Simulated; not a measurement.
**Charge state +3 of V_P in BP (F-43m)**

One charge state (+3) of a vacancy in BP (F-43m), run in a cell of 64 host atoms with 1 P taken out.

Method: plane-wave PAW DFT, r2SCAN; relaxation and single points of a defect supercell at fixed charge in a uniform background.

**1. Set-up**

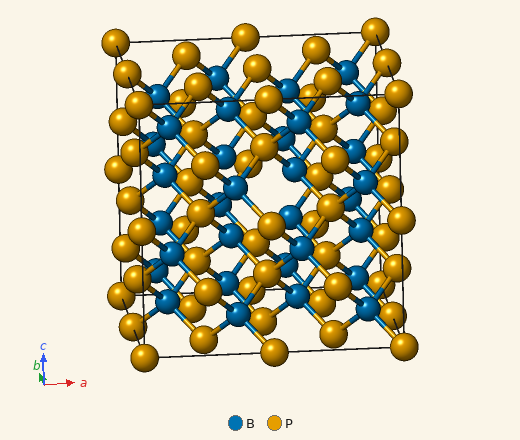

Start, viewed slightly off an axis; boron blue, phosphorus orange. Bonds to atoms that aren't drawn are left out. Some periodic images of atoms are drawn too.

The cell holds 63 atoms: 32 B and 31 P. Cell: a = 9.073 Å, b = 9.073 Å, c = 9.073 Å, α = 90.0°, β = 90.0°, γ = 90.0°. It derives from BP (space group F-43m). Nearest the centre at fractional (0.375, 0.375, 0.625): B26 at 1.96 Å, B41 at 1.96 Å, B12 at 1.96 Å, B56 at 1.96 Å, P14 at 3.21 Å, P13 at 3.21 Å, P15 at 3.21 Å, P7 at 3.21 Å. The cell carries charge +3.

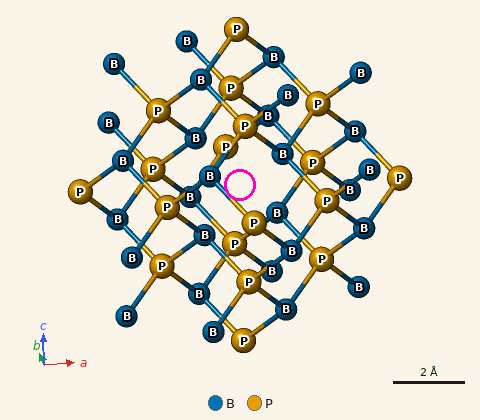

The atoms within 5 Å of the centre. A ring marks the centre wherever it is empty.

Structure file:

```xyz
63
Lattice="9.0727 0.0000 0.0000 0.0000 0.0000 -9.0727 0.0000 9.0727 0.0000" Properties=species:S:1:pos:R:3 pbc="T T T"
B     0.0000    0.0000    0.0000
B     0.0000    2.2682   -2.2682
B     2.2682    2.2682    0.0000
B     2.2682    0.0000   -2.2682
P     1.1341    1.1341   -1.1341
P     1.1341    3.4023   -3.4023
P     3.4023    3.4023   -1.1341
P     3.4023    1.1341   -3.4023
B     0.0000    4.5364    0.0000
B     0.0000    6.8046   -2.2682
B     2.2682    6.8046    0.0000
B     2.2682    4.5364   -2.2682
P     1.1341    5.6705   -1.1341
P     1.1341    7.9386   -3.4023
P     3.4023    7.9386   -1.1341
B     0.0000    0.0000   -4.5364
B     0.0000    2.2682   -6.8046
B     2.2682    2.2682   -4.5364
B     2.2682    0.0000   -6.8046
P     1.1341    1.1341   -5.6705
P     1.1341    3.4023   -7.9386
P     3.4023    3.4023   -5.6705
P     3.4023    1.1341   -7.9386
B     0.0000    4.5364   -4.5364
B     0.0000    6.8046   -6.8046
B     2.2682    6.8046   -4.5364
B     2.2682    4.5364   -6.8046
P     1.1341    5.6705   -5.6705
P     1.1341    7.9386   -7.9386
P     3.4023    7.9386   -5.6705
P     3.4023    5.6705   -7.9386
B     4.5364    0.0000    0.0000
B     4.5364    2.2682   -2.2682
B     6.8046    2.2682    0.0000
B     6.8046    0.0000   -2.2682
P     5.6705    1.1341   -1.1341
P     5.6705    3.4023   -3.4023
P     7.9386    3.4023   -1.1341
P     7.9386    1.1341   -3.4023
B     4.5364    4.5364    0.0000
B     4.5364    6.8046   -2.2682
B     6.8046    6.8046    0.0000
B     6.8046    4.5364   -2.2682
P     5.6705    5.6705   -1.1341
P     5.6705    7.9386   -3.4023
P     7.9386    7.9386   -1.1341
P     7.9386    5.6705   -3.4023
B     4.5364    0.0000   -4.5364
B     4.5364    2.2682   -6.8046
B     6.8046    2.2682   -4.5364
B     6.8046    0.0000   -6.8046
P     5.6705    1.1341   -5.6705
P     5.6705    3.4023   -7.9386
P     7.9386    3.4023   -5.6705
P     7.9386    1.1341   -7.9386
B     4.5364    4.5364   -4.5364
B     4.5364    6.8046   -6.8046
B     6.8046    6.8046   -4.5364
B     6.8046    4.5364   -6.8046
P     5.6705    5.6705   -5.6705
P     5.6705    7.9386   -7.9386
P     7.9386    7.9386   -5.6705
P     7.9386    5.6705   -7.9386
```

Screening for the image-charge correction: ε∞ = 9.31, ε0 = 9.42, computed on the host (DFPT, PBEsol, on the r2SCAN cell), and a cell off the functional's own equilibrium shifts the ionic part.

The cell's shortest repeat is 9.1 Å.

**2. Relaxation, r2SCAN**

Random displacements of about 0.05 Å break the site symmetry at the start, so that the relaxation can reach a distorted minimum if there is one. Forces are taken at one point at (¼, ¼, ¼). The cell holds 3 electrons fewer than the neutral one, with a uniform background that keeps it neutral on the whole.

qp3.relax/input.yaml reads:

```yaml
crystal:
  lattice:
    - [4.53637082, 0.0, 0.0]
    - [0.0, 0.0, -4.53637082]
    - [0.0, 4.53637082, 0.0]
  atoms:
    - { symbol: B, position: [0.0, 0.0, 0.0] }
    - { symbol: B, position: [0.0, 0.5, 0.5] }
    - { symbol: B, position: [0.5, 0.0, 0.5] }
    - { symbol: B, position: [0.5, 0.5, 0.0] }
    - { symbol: P, position: [0.25, 0.25, 0.25] }
    - { symbol: P, position: [0.25, 0.75, 0.75] }
    - { symbol: P, position: [0.75, 0.25, 0.75] }
    - { symbol: P, position: [0.75, 0.75, 0.25] }
  supercell: [2, 2, 2]
  defects: [{ vacancy: 15 }]
total_charge: 3
basis:
  ecutwfc: 500
  xc_grid: 2
hamiltonian:
  xc: r2scan
  pseudopotentials: { kind: paw, paw: { folder: soft_1 } }
kpoints:
  mp_grid: { grid: [1, 1, 1], shift: [0.25, 0.25, 0.25] }
scf:
  occupations: { method: fixed }
  max_iter: 60
output:
  forces: true
  charged_corrections: { epsilon: 9.31, static_epsilon: 9.42 }
relax:
  f_tol: 0.02
  max_steps: 80
  random_displacement: { amplitude: 0.05, seed: 8448 }
checkpoint:
  write: "../qp3.relax.run"
  compress: false
  write_wavefunctions: true
  write_every: 100000
```

Command:

```console
> dft run input.yaml --threads 4 --pin off --max-ram 7536MiB --backend cpu --events-out ev --progress --plain --runs-dir out
```

Numbers of over 12 decimals in the logs are rounded to 6 here.

Output:

```text
[... repeated set-up lines and file paths are left out, and long positions are rounded to six places ...]
Engine: dft, aarch64-unknown-linux-gnu
Pseudopotentials: kind: paw
Pseudopotential: B, paw, valence charge 3, recommended cutoff 500 eV (meta_gga), soft_1/B.paw
Pseudopotential: P, paw, valence charge 5, recommended cutoff 500 eV (meta_gga), soft_1/P.paw
Functional definition: r2SCAN
  parameter k0 = 0.174
  parameter k1 = 0.065
  parameter a1 = 4.9479
  exchange = r2scan_x(k0 = k0, k1 = k1, a1 = a1)
  correlation = r2scan_c
Crystal: 63 atoms, lattice volume = 746.819 Å³
Basis set: ecut = 500 eV, 18949 PW (Γ), exchange–correlation on 144×144×144 points (8 copies of the dense FFT grid, shifted against one another)
Bands: 187, of which v1, the nominal top of the filled ones, is band 124 counted from 1 (123 counted from 0)
Symmetry: 1 space group operations
k-points: 1
Non-local potential: B, projectors of the file, l = 0: 2, l = 1: 2, l = 2: 1
Non-local potential: P, projectors of the file, l = 0: 2, l = 1: 2, l = 2: 1
PAW form: soft (Blöchl's): semilocal exchange-correlation on the pseudo side does not see the compensation charge
PAW frozen core: B, regenerated for the run's functional (the file was generated under x = pbe(κ = 0.804, μ = 0.219515), c = pbe(β = 0.066725))
PAW frozen core: P, regenerated for the run's functional (the file was generated under x = pbe(κ = 0.804, μ = 0.219515), c = pbe(β = 0.066725))
PAW one-centre angular grid: B, 302 points (default); XC on 223 of its mesh's 2233 points in the sphere
PAW one-centre angular grid: P, 302 points (default); XC on 160 Gauss nodes
Initial density: superposition of atomic densities (chi_scale 0.1, normalization cell, long waves kept (reshape's long-wave potential 0.02 eV rms))
Initial wavefunctions: pseudopotential atomic-orbital guess
Functional: x = r2scan, c = r2scan; τ floored in thin density (d = 2e-4 eV/Å³)
SCF iter   1: F=—  HF=-28605.590159 eV  |F-HF|=—  |Δ(HF+E_count)|=         —  Δρ=8.69e-2  dr2=6.75e1  dr2_τ=6.23e0  ethr=3.10e-3  ⟨swp⟩=6.0  Hψ=728  notcnv=0  defer=59
preconditioner: auto → Resta (q_TF=auto, 2.270 Å⁻¹)  ε∞=4.5  [insulator: Δε(μ)=0.215 eV  Ē_g=11.494 eV  n_scr=146 (ndim 8)  ℏωp=21.4 eV  f_vac=0.000  ε∞_Penn≈4.5]
SCF iter   2: F=—  HF=-28594.335201 eV  |F-HF|=—  |Δ(HF+E_count)|=    1.13e1  Δρ=4.17e-2  dr2=1.30e1  dr2_τ=3.54e-1  ethr=3.10e-3  ⟨swp⟩=3.0  Hψ=325  notcnv=0  defer=61
SCF iter   3: F=—  HF=-28593.264505 eV  |F-HF|=—  |Δ(HF+E_count)|=    1.07e0  Δρ=1.40e-2  dr2=2.05e0  dr2_τ=8.56e-2  ethr=3.10e-3  ⟨swp⟩=3.0  Hψ=226  notcnv=0  defer=61
SCF iter   4: F=—  HF=-28593.149231 eV  |F-HF|=—  |Δ(HF+E_count)|=   1.15e-1  Δρ=4.22e-3  dr2=1.97e-1  dr2_τ=6.21e-3  ethr=8.28e-4  ⟨swp⟩=2.0  Hψ=199  notcnv=0  defer=61
SCF iter   5: F=—  HF=-28593.158252 eV  |F-HF|=—  |Δ(HF+E_count)|=   9.02e-3  Δρ=3.39e-3  dr2=1.32e-1  dr2_τ=3.88e-3  ethr=7.95e-5  ⟨swp⟩=4.0  Hψ=332  notcnv=0  defer=61
SCF iter   6: F=—  HF=-28593.154995 eV  |F-HF|=—  |Δ(HF+E_count)|=   3.26e-3  Δρ=1.61e-3  dr2=2.27e-2  dr2_τ=6.40e-4  ethr=5.34e-5  ⟨swp⟩=3.0  Hψ=207  notcnv=0  defer=61
SCF iter   7: F=—  HF=-28593.154253 eV  |F-HF|=—  |Δ(HF+E_count)|=   7.42e-4  Δρ=7.91e-4  dr2=5.31e-3  dr2_τ=1.07e-4  ethr=9.14e-6  ⟨swp⟩=2.0  Hψ=130  notcnv=0  defer=61
SCF iter   8: F=—  HF=-28593.154559 eV  |F-HF|=—  |Δ(HF+E_count)|=   3.06e-4  Δρ=1.92e-4  dr2=2.55e-4  dr2_τ=9.02e-6  ethr=2.14e-6  ⟨swp⟩=2.0  Hψ=236  notcnv=0  defer=61
SCF iter   9: F=—  HF=-28593.154596 eV  |F-HF|=—  |Δ(HF+E_count)|=   3.67e-5  Δρ=7.12e-5  dr2=4.35e-5  dr2_τ=1.22e-6  ethr=1.03e-7  ⟨swp⟩=2.0  Hψ=217  notcnv=0  defer=61
SCF iter  10: F=-28593.154594 eV  HF=-28593.154596 eV  |F-HF|=2.42e-6  |Δ(HF+E_count)|=   3.59e-7  Δρ=1.82e-5  dr2=4.15e-6  dr2_τ=1.41e-7  ethr=4.03e-9  ⟨swp⟩=5.0  Hψ=588  notcnv=0
SCF 1 converged in 10 iterations: F = -28593.154594 eV  dr2 = 4.15e-6
  greatest PAW one-centre occupation: 0.765 electrons in one spin orbital (limit 2), on the P atom at site 30 (counted from 0), in its partial waves of l = 0
relax step   1: F+E_penalty+E_count = -28593.15459394 eV  Δ(F+E_penalty+E_count) = +0.000e0 eV  max|allowed force component| = 2.074e0 eV/Å  Δτ_max = 0.0000 Å  (10 SCF iters, dr2 threshold 1.00e-5 eV, accepted)
[... the SCF cycles and remarks between the steps are left out from here to the last step ...]
relax step   2: F+E_penalty+E_count = -28594.78240056 eV  Δ(F+E_penalty+E_count) = -1.628e0 eV  max|allowed force component| = 1.073e0 eV/Å  Δτ_max = 0.1122 Å  (6 SCF iters, dr2 threshold 1.00e-4 eV, accepted)
relax step   3: F+E_penalty+E_count = -28595.07629083 eV  Δ(F+E_penalty+E_count) = -2.939e-1 eV  max|allowed force component| = 5.916e-1 eV/Å  Δτ_max = 0.1260 Å  (6 SCF iters, dr2 threshold 7.19e-5 eV, accepted)
relax step   4: F+E_penalty+E_count = -28595.32304953 eV  Δ(F+E_penalty+E_count) = -2.468e-1 eV  max|allowed force component| = 1.101e-1 eV/Å  Δτ_max = 0.0427 Å  (4 SCF iters, dr2 threshold 9.36e-5 eV, accepted)
relax step   5: F+E_penalty+E_count = -28595.33179588 eV  Δ(F+E_penalty+E_count) = -8.746e-3 eV  max|allowed force component| = 8.535e-2 eV/Å  Δτ_max = 0.0184 Å  (7 SCF iters, dr2 threshold 7.58e-7 eV, accepted)
relax step   6: F+E_penalty+E_count = -28595.42549778 eV  Δ(F+E_penalty+E_count) = -9.370e-2 eV  max|allowed force component| = 4.578e-1 eV/Å  Δτ_max = 0.1026 Å  (10 SCF iters, dr2 threshold 4.55e-7 eV, accepted)
relax step   7: F+E_penalty+E_count = -28595.57349723 eV  Δ(F+E_penalty+E_count) = -1.480e-1 eV  max|allowed force component| = 1.299e0 eV/Å  Δτ_max = 0.1935 Å  (6 SCF iters, dr2 threshold 1.00e-4 eV, accepted)
relax step   8: F+E_penalty+E_count = -28595.82831452 eV  Δ(F+E_penalty+E_count) = -2.548e-1 eV  max|allowed force component| = 3.873e-1 eV/Å  Δτ_max = 0.1028 Å  (5 SCF iters, dr2 threshold 1.00e-4 eV, accepted)
relax step   9: F+E_penalty+E_count = -28595.90323807 eV  Δ(F+E_penalty+E_count) = -7.492e-2 eV  max|allowed force component| = 1.161e-1 eV/Å  Δτ_max = 0.0633 Å  (5 SCF iters, dr2 threshold 1.33e-5 eV, accepted)
relax step  10: F+E_penalty+E_count = -28595.90702777 eV  Δ(F+E_penalty+E_count) = -3.790e-3 eV  max|allowed force component| = 7.303e-2 eV/Å  Δτ_max = 0.0229 Å  (6 SCF iters, dr2 threshold 1.20e-6 eV, accepted)
relax step  11: F+E_penalty+E_count = -28595.90910819 eV  Δ(F+E_penalty+E_count) = -2.080e-3 eV  max|allowed force component| = 5.069e-3 eV/Å  Δτ_max = 0.0083 Å  (5 SCF iters, dr2 threshold 4.79e-7 eV, accepted)
iter 1 solved again at ethr=9.84e-11 eV; its pass at ethr=3.10e-3 eV (dr2=2.44e-7 eV) is discarded
SCF iter   1: F=—  HF=-28595.909108 eV  |F-HF|=—  |Δ(HF+E_count)|=         —  Δρ=3.75e-6  dr2=2.45e-7  dr2_τ=5.24e-9  ethr=9.84e-11  ⟨swp⟩=1.0  Hψ=436  notcnv=0  defer=61
SCF iter   2: F=—  HF=-28595.909108 eV  |F-HF|=—  |Δ(HF+E_count)|=   3.39e-8  Δρ=2.49e-6  dr2=1.21e-7  dr2_τ=7.29e-10  ethr=9.84e-11  ⟨swp⟩=1.0  Hψ=128  notcnv=0  defer=61
SCF iter   3: F=-28595.909108 eV  HF=-28595.909108 eV  |F-HF|=1.25e-9  |Δ(HF+E_count)|=   3.21e-8  Δρ=7.26e-7  dr2=8.04e-9  dr2_τ=5.27e-10  ethr=4.03e-11  ⟨swp⟩=4.0  Hψ=520  notcnv=0
SCF 12 converged in 3 iterations: F = -28595.909108 eV  dr2 = 8.04e-9
relax step  12: F+E_penalty+E_count = -28595.90910823 eV  Δ(F+E_penalty+E_count) = -3.899e-8 eV  max|allowed force component| = 5.121e-3 eV/Å  Δτ_max = 0.0000 Å  (3 SCF iters, accepted)
NSCF: frozen V_eff on 1 k-points
the band table was solved once a step of the walk had ended and its energy, with any forces and stress, was formed, with the checks that follow a solve (1116 applications of the Hamiltonian). They found nothing against the state; [...]
iter 1 solved again at ethr=3.27e-12 eV; its pass at ethr=3.10e-3 eV (dr2=8.10e-9 eV) is discarded
SCF iter   1: F=—  HF=-28595.909108 eV  |F-HF|=—  |Δ(HF+E_count)|=         —  Δρ=7.28e-7  dr2=8.06e-9  dr2_τ=5.30e-10  ethr=3.27e-12  ⟨swp⟩=1.0  Hψ=523  notcnv=0
SCF iter   2: F=-28595.909108 eV  HF=-28595.909108 eV  |F-HF|=6.77e-10  |Δ(HF+E_count)|=  2.22e-10  Δρ=3.97e-7  dr2=2.48e-9  dr2_τ=3.44e-11  ethr=3.25e-12  ⟨swp⟩=3.0  Hψ=364  notcnv=0
SCF 13 converged in 2 iterations: F = -28595.909108 eV  dr2 = 2.48e-9
NSCF: frozen V_eff on 1 k-points
the band table was solved once a step of the walk had ended and its energy, with any forces and stress, was formed, with the checks that follow a solve (675 applications of the Hamiltonian). They found nothing against the state; [...]
SCF converged after 2 iterations
Free energy (F): -28595.909108 eV
Harris-Foulkes:  -28595.909108 eV  (|F-HF|=6.77e-10)
Internal energy: -28595.909108 eV  (E = F + TS)
E sigma→0 (E₀):  -28595.909108 eV
Fermi energy:    8.259201 eV
--- Per-component energies (eV) ---
  E_band       = 507.525059
  E_kinetic    = 3733.970002
  E_local      = -2299.623199  (includes V_loc(G=0)·N_el)
  E_nonlocal   = 1210.677286
  E_hartree    = 699.643399
  E_xc         = -3144.440724
  E_vxc        = -3371.919427  (∫ρ·V_xc dr)
  E_paw        = -20092.137252  (= ΣΔE_a)
  E_vpaw       = -317.717162  (= ΣTr[D̂ρ^β])
  E_aug_tail   = 0.000009  (compensation charges beyond the density's cutoff)
  E_vtau       = 152.851386  (kinetic-family band-sum trace: ∫τ·v_τ [+ j·A + Jᵃ·Aᵃ] dr)
  E_ewald      = -8700.592369
  E_core_change = -3.406261  (= ΣΔE_core)
  E_smearing   = -0.000000  (= −TS)
  E_closure    = 0.000000  (closes the sum)
  E_deformation_potential = 47.762260  (in the stress; not in F)
  Σ components = -28595.909108   (vs F -28595.909108, Δ=0.00e0)
--- Forces (eV/Å), atoms counted from 1 ---
  atom   1  B      0.00082284     0.00012486     0.00027997
  atom   2  B     -0.00013847     0.00009379    -0.00156046
  [... 4 atoms left out ...]
  atom   7  P      0.00512913     0.00130258    -0.00076502
  [... 4 atoms left out ...]
  atom  12  B     -0.00110371    -0.00153725     0.00330526
  atom  13  P      0.00096929     0.00215767     0.00055178
  atom  14  P     -0.00013233     0.00082558    -0.00001333
  atom  15  P     -0.00158188    -0.00071730    -0.00094568
  [... 10 atoms left out ...]
  atom  26  B      0.00219392     0.00135433    -0.00152377
  [... 1 atom left out ...]
  atom  28  P     -0.00181187    -0.00051366    -0.00176982
  [... 12 atoms left out ...]
  atom  41  B     -0.00136909    -0.00047643     0.00319078
  [... 2 atoms left out ...]
  atom  44  P     -0.00105457    -0.00090433    -0.00102500
  [... 11 atoms left out ...]
  atom  56  B      0.00184762     0.00362275    -0.00207038
  [... 7 atoms left out ...]
  max |Σ_I F_I| component: 2.09e-3 eV/Å
--- Charged-cell corrections in eV (Makov–Payne, q = +3.000 e, ε = 9.420) ---
  F (periodic)     = -28595.909108  (uncorrected; the corrections below are reported, never added to it)
  E_corr1          = +2.151195  (monopole, q²α_M/2εL)
  F Makov-Payne    = -28593.757913  (F + E_corr1; no measured alignment; for a localised charge, not one spread in a band: unchecked)
  no potential alignment in this run, which stands beside a crystal: run the host's input off dft write-host-input, and read the two finished runs by dft place-levels (neither reads a slab, a wire or a sheet, whose cell leaves a vacuum)
--- Band table (eV) ---
  k-point 0: bands = ["-6.9866", "-6.2733", "-6.2733", "-6.1100", [... 179 left out ...] "15.0382", "15.0661", "15.1568", "15.1568"]
--- Relaxed structure (12 steps of the walk, 12 accepted, 0 SCFs on fresh bases) ---
  F+E_penalty+E_count = -28595.90910823 eV   max|allowed force component| = 5.121e-3 eV/Å
  atoms:
    - { symbol: B, position: [-0.000139, -0.000888, -0.000374] }
    - { symbol: B, position: [-0.001845, 0.246797, 0.247855] }
    [... 4 atoms left out ...]
    - { symbol: P, position: [0.378053, 0.123356, 0.373801] }
    [... 4 atoms left out ...]
    - { symbol: B, position: [0.225463, 0.224751, 0.475174] }
    - { symbol: P, position: [0.124109, 0.123368, 0.627778] }
    - { symbol: P, position: [0.124005, 0.371552, 0.876239] }
    - { symbol: P, position: [0.372350, 0.123242, 0.876250] }
    [... 10 atoms left out ...]
    - { symbol: B, position: [0.226126, 0.523992, 0.774466] }
    [... 1 atom left out ...]
    - { symbol: P, position: [0.124022, 0.625764, 0.622023] }
    [... 12 atoms left out ...]
    - { symbol: B, position: [0.524794, 0.225402, 0.774480] }
    [... 2 atoms left out ...]
    - { symbol: P, position: [0.626557, 0.123235, 0.622041] }
    [... 11 atoms left out ...]
    - { symbol: B, position: [0.524755, 0.523992, 0.475823] }
    [... 7 atoms left out ...]
```

Run time: 2.1 min. Hardware: 4 threads of Arm Neoverse V1, shared host; peak memory 1.4 GiB.

Relaxation path:

```csv
step,energy less that of the first step (eV),largest force component (eV/Å)
1,0.0000,2.0740
2,-1.6278,1.0726
3,-1.9217,0.5916
4,-2.1685,0.1101
5,-2.1772,0.0854
6,-2.2709,0.4578
7,-2.4189,1.2989
8,-2.6737,0.3873
9,-2.7486,0.1161
10,-2.7524,0.0730
11,-2.7545,0.0051
12,-2.7545,0.0051
```

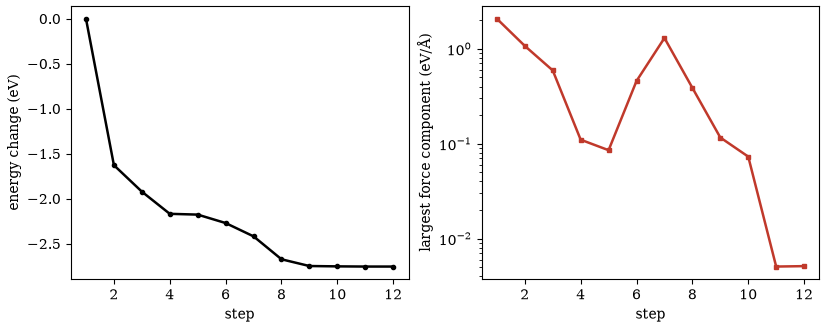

Energy and largest force along the relaxation.

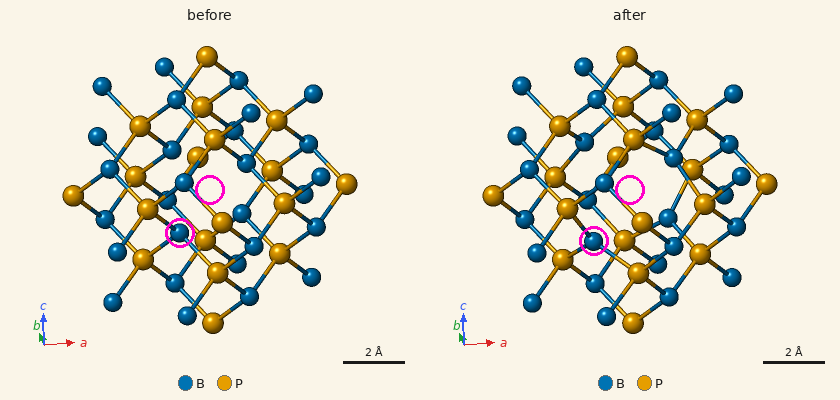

Before and after: the atoms that start within 5 Å of the centre. B12, which moves most, is ringed if it is among them. A ring with no atom in it marks the empty centre.

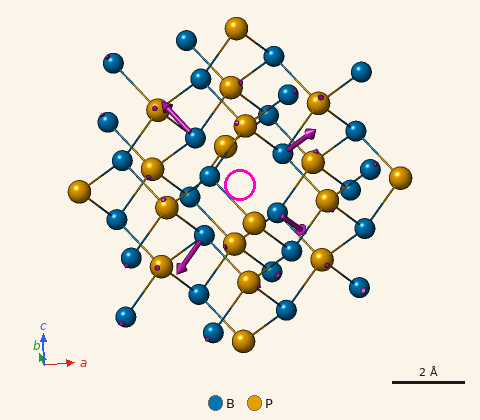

Displacements in the relaxation from the typed sites near the centre, exaggerated, the mean shift taken out; the longest in the cell stands for 0.39 Å. A ring marks the centre wherever it is empty.

The atoms that moved most (Å, from the sites as typed, ahead of the random displacement, the mean shift of all atoms taken out):

```csv
atom,dx,dy,dz,length
B12,-0.224,-0.224,0.224,0.388
B41,0.223,0.223,0.218,0.384
B26,-0.218,0.223,-0.223,0.383
B56,0.223,-0.218,-0.223,0.383
P45,0.012,0.012,-0.036,0.040
P30,0.035,0.013,-0.013,0.039
P60,0.012,0.035,-0.013,0.039
B2,-0.019,-0.019,0.024,0.035
```

The largest force component ends at 0.0051 eV/Å, within the tolerance of 0.02 eV/Å. The energy fell by 2.75 eV, counted from the randomly displaced start.

Neighbours of the ideal centre at the end:

```csv
atom,distance (Å)
B26,2.343
B56,2.346
B41,2.351
B12,2.355
P28,3.219
P6,3.221
P22,3.221
P30,3.221
P14,3.222
P60,3.223
P13,3.224
P37,3.226
P45,3.226
P7,3.226
P15,3.227
P44,3.229
```

[end of part 1 of 2]

[Logs are printed without paths, hosts, clocks, repeated set-up lines and the standing remarks that a program may print on its own settings, such as how far it seeks lower states.]

[Hosts, paths, dates, database ids (printed as entryN), source tags and the programs' standing remarks are cut or masked in the printed files.]

[A defect's name tells the site on which it was built; relaxed atoms can leave that site.]

[For some hosts the program warned that the k-mesh of the response run may be too coarse for force constants and the static dielectric constant; such warnings are not shown here.]
